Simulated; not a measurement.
**GaCuSe2 (I-42d): G0W0 on DFT+U starts**

How do the start's gap and the G0W0 gap of GaCuSe2 (I-42d) follow the U on Ga d?

Main program and level: unnamed code; G0W0 on a series of starts, plane waves, PAW.

**The experiments to reproduce.**

- Gap 1.7 eV: thermal gap from Hall coefficient in intrinsic region, perpendicular to c; temperature-dependent Hall effect; bulk crystal (n-type Bridgman-grown single crystal) (“Growth and anisotropy of transport properties of CuGaSe2 single crystals”, 2018, pmc:6251020).

- Gap 1.72 eV: thermal gap from intrinsic conductivity perpendicular to c, 380-530 K; temperature-dependent electrical conductivity; bulk crystal (n-type Bridgman-grown single crystal) (“Growth and anisotropy of transport properties of CuGaSe2 single crystals”, 2018, pmc:6251020).

Report form: the programs' logs are mostly left out.

In doubt: one-shot GW on d or f shells is unsure, so the values of those runs are not to be relied on.

### 1. The starting structure

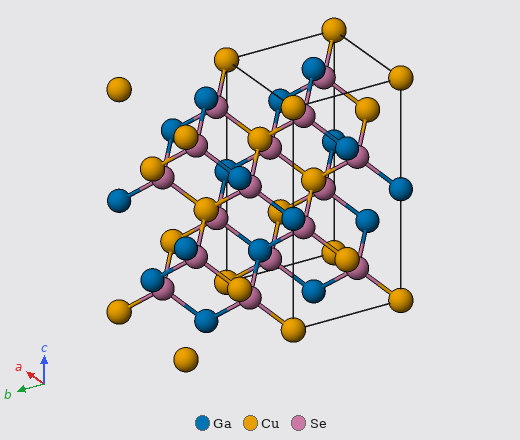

The cell as given, from a free direction (gallium blue, copper orange, selenium pink). 1×2×1 cells are drawn. This picture shows the conventional cell, with its axes. Bonds to atoms that aren't drawn are left out. Some periodic images of atoms are drawn too.

The cell and positions come from the Crystallography Open Database and are kept as given unless a step says otherwise.

### 2. Start PBE

G0W0 replaces the xc potential by the self-energy, built once from these orbitals. Only a window of levels is corrected, while the sums run over the empty bands that the input names. This step takes PAW set soft_1 files.

This step: G0W0 on PBE, plane waves, PAW; PAW set soft_1.

input.yaml reads:

```yaml
crystal:
  lattice:
    - [-2.80955, 2.80955, 5.513]
    - [2.80955, -2.80955, 5.513]
    - [2.80955, 2.80955, -5.513]
  atoms:
    - { symbol: Ga, position: [0.5, 0.5, 0.0] }
    - { symbol: Ga, position: [0.25, 0.75, 0.5] }
    - { symbol: Cu, position: [0.0, 0.0, 0.0] }
    - { symbol: Cu, position: [0.75, 0.25, 0.5] }
    - { symbol: Se, position: [0.375, 0.37562, 0.50062] }
    - { symbol: Se, position: [0.62438, 0.125, 0.99938] }
    - { symbol: Se, position: [0.875, 0.87438, 0.49938] }
    - { symbol: Se, position: [0.12562, 0.625, 0.00062] }
kpoints:
  mp_grid: { grid: [4, 4, 4] }
hamiltonian:
  xc: pbe
  pseudopotentials: { kind: paw, paw: { folder: soft_1 } }
scf:
  occupations: { method: fixed }
gw:
  n_empty_bands: 726
  ecut_chi: 150.0
  qp_bands: [v2, c2]
  qp_kpoints: band_edges
  screening: { model: contour_deformation }
```

Run with:

```bash
$ dft run input.yaml --threads 2 --pin off --max-ram 92160MiB --backend cuda --events-out ev --progress --plain --runs-dir out --devices 1 --max-vram 13GiB
```

Run time: 1.8 min. Hardware: 1 × NVIDIA H100 80GB HBM3 (shared by 6 runs) with 2 threads of AMD EPYC 7R13 (Zen 3), shared host; peak memory 3.3 GiB; 2.7 min of CPU time.

This step gave:

```yaml
bands_summed: 790
rpa_eps_infinity_on_this_mesh_eigenvalues: 45.69, 45.69, 136.1
plane_waves_in_the_screening_matrix: 727
q_points_in_the_mesh: 64
g0w0_gap_on_the_mesh: 0.6940 eV
k_of_the_valence_top: 0, 0, 0
k_of_the_conduction_bottom: 0, 0, 0
starting_gap_on_the_mesh: 0.2316 eV
z_at_the_valence_top: 0.6656
z_at_the_conduction_bottom: 0.7270
least_direct_g0w0_gap_on_the_computed_points: 0.6940 eV
```

The gap on the mesh goes from 0.23 eV to 0.69 eV, a correction of +0.46 eV. Between the two edge states, bare exchange in place of the xc potential would open the gap by 8.64 eV, and correlation takes back 8.18 eV.

### 3. Start PBE+U(Ga-d,1)

A Hubbard term shifts the chosen shell in the start, and with it the screening and the orbitals.

This step: G0W0 on PBE+U, plane waves, PAW; PAW set soft_1.

input.yaml: that of step 2 with these lines changed.

```diff
@@ -18,2 +18,5 @@
   xc: pbe
+  hubbard:
+    projectors: ortho-atomic
+    sites: [{ species: Ga, l: d, u_eff: 1.0 }]
   pseudopotentials: { kind: paw, paw: { folder: soft_1 } }
```

Run time: 2.4 min. Hardware: 1 × NVIDIA H100 80GB HBM3 (shared by 6 runs) with 2 threads; peak memory 3.4 GiB; 3.5 min of CPU time.

This step gave:

```
bands summed                                 : 790
RPA ε∞ on this mesh (eigenvalues)            : 45.27, 45.27, 134.1
plane waves in the screening matrix          : 727
q-points in the mesh                         : 64
G0W0 gap on the mesh                         : 0.6954 eV
k of the valence top                         : 0, 0, 0
k of the conduction bottom                   : 0, 0, 0
starting gap on the mesh                     : 0.2328 eV
Z at the valence top                         : 0.6655
Z at the conduction bottom                   : 0.7270
least direct G0W0 gap on the computed points : 0.6954 eV
```

Against the run with 4×4×4 mesh, 726 empty bands, screening to 150 eV, PAW set soft_1 files on PBE, the gap moves by +0.001 eV.

### 4. Start PBE+U(Ga-d,3)

input.yaml: that of step 3 with these lines changed.

```diff
@@ -20,3 +20,3 @@
     projectors: ortho-atomic
-    sites: [{ species: Ga, l: d, u_eff: 1.0 }]
+    sites: [{ species: Ga, l: d, u_eff: 3.0 }]
   pseudopotentials: { kind: paw, paw: { folder: soft_1 } }
```

It took 1.7 min on 1 × NVIDIA H100 80GB HBM3 (shared by 6 runs) with 2 threads; peak memory 3.4 GiB; 2.5 min of CPU time.

Numbers from this step:

```yaml
bands_summed: 790
rpa_eps_infinity_on_this_mesh_eigenvalues: 44.51, 44.51, 130.4
plane_waves_in_the_screening_matrix: 727
g0w0_gap_on_the_mesh: 0.6981 eV
k_of_the_valence_top: 0, 0, 0
k_of_the_conduction_bottom: 0, 0, 0
starting_gap_on_the_mesh: 0.2351 eV
least_direct_g0w0_gap_on_the_computed_points: 0.6981 eV
```

Against the run with 4×4×4 mesh, 726 empty bands, screening to 150 eV, PAW set soft_1 files on PBE+U(Ga-d,1), the gap moves by +0.003 eV.

### 5. Start PBE+U(Ga-d,5)

input.yaml: that of step 4 with these lines changed.

```diff
@@ -20,3 +20,3 @@
     projectors: ortho-atomic
-    sites: [{ species: Ga, l: d, u_eff: 3.0 }]
+    sites: [{ species: Ga, l: d, u_eff: 5.0 }]
   pseudopotentials: { kind: paw, paw: { folder: soft_1 } }
```

It took 93 s on 1 × NVIDIA H100 80GB HBM3 (shared by 6 runs) with 2 threads; peak memory 3.4 GiB.

This step gave:

```
bands summed                                 : 790
RPA ε∞ on this mesh (eigenvalues)            : 43.84, 43.84, 127.3
plane waves in the screening matrix          : 727
G0W0 gap on the mesh                         : 0.7008 eV
k of the valence top                         : 0, 0, 0
k of the conduction bottom                   : 0, 0, 0
starting gap on the mesh                     : 0.2372 eV
least direct G0W0 gap on the computed points : 0.7008 eV
```

Against the run with 4×4×4 mesh, 726 empty bands, screening to 150 eV, PAW set soft_1 files on PBE+U(Ga-d,3), the gap moves by +0.003 eV.

### 6. The series

All with 4×4×4 mesh, 726 empty bands, screening to 150 eV, PAW set soft_1 files. Times are wall times on 1 × NVIDIA H100 80GB HBM3 (shared by 6 runs) with 2 threads of AMD EPYC 7R13 (Zen 3), shared host, good to a factor of about two.

```csv
U on Ga d (eV),starting gap (eV),G0W0 gap (eV),shift (eV),mean RPA ε∞,time
0,0.23,0.69,+0.46,75.82,1.8 min
1,0.23,0.70,+0.46,74.87,2.4 min
3,0.24,0.70,+0.46,73.15,1.7 min
5,0.24,0.70,+0.46,71.67,93 s
```

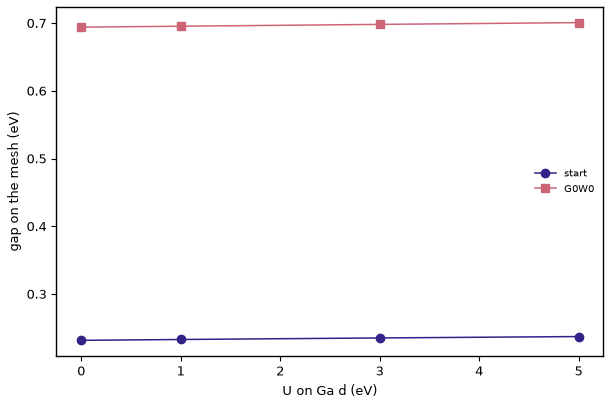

Starting and G0W0 gaps against the U on Ga d.

### 7. Summary of results

```
PBE           : start 0.23 eV, G0W0 0.69 eV
PBE+U(Ga-d,1) : start 0.23 eV, G0W0 0.70 eV
PBE+U(Ga-d,3) : start 0.24 eV, G0W0 0.70 eV
PBE+U(Ga-d,5) : start 0.24 eV, G0W0 0.70 eV
known limits  : not at the basis limit; mesh may overstate the screening; d shell near the gap, gap tends to lie low; no spin-orbit coupling; coarse k mesh
```

In words: From 0 to 5 eV the starting gap changes by +0.01 eV and the G0W0 gap by +0.01 eV, while the mean ε∞ goes from 75.82 to 71.67. The correction stays positive over the whole series, so no start here reproduces itself. Against experiment, by G0W0@PBE: the gap of 0.69 eV lies −1.01 eV from the measured 1.7 eV (transport, 2018); the gap of 0.69 eV lies −1.03 eV from the measured 1.72 eV (transport, 2018). The fundamental gap at the top of the series is 0.70 eV. These are gaps on a coarse mesh. The calculation has static nuclei and no excitons; a measured gap holds zero-point and thermal motion, which mostly lowers it. Bands and cutoff are finite, so the gap is not at the basis limit. The miss can reach some tenths of an eV and take either sign; the mesh is an error of its own. The 4×4×4 mesh is coarse for this cell (its supercell is 27 Å along the shortest edge). The RPA ε∞ on it, from the PBE start, is 45.69 and 136.09; such meshes misread the long-range screening, most where the gap is narrow. The RPA ε∞ on this mesh reaches over 25; with a narrow direct gap a coarse mesh can overstate it, and the correction is then too small. A d shell, filled or nearly so, lies near the gap. One-shot GW converges very slowly in bands there, not always from below, and on a semilocal start the gap tends to come out low; starts rich in exact exchange can overshoot instead. The many-body steps are scalar-relativistic: spin-orbit coupling is not in them.

[Paths, hosts, dates, memory and timing lines, banners, echoed tables and standing remarks are left out of the program output.]

[Logs are printed without paths, hosts, clocks, repeated set-up lines and the standing remarks that a program may print on its own settings, such as how far it seeks lower states.]

[Runs of the session that timed out or met a known fault of the program may be left out.]

[Cells called generated may have been cut or substituted from an entry of the Crystallography Open Database or the Materials Project.]

[Hosts, paths, dates, database ids (printed as entryN), source tags and the programs' standing remarks are cut or masked in the printed files.]
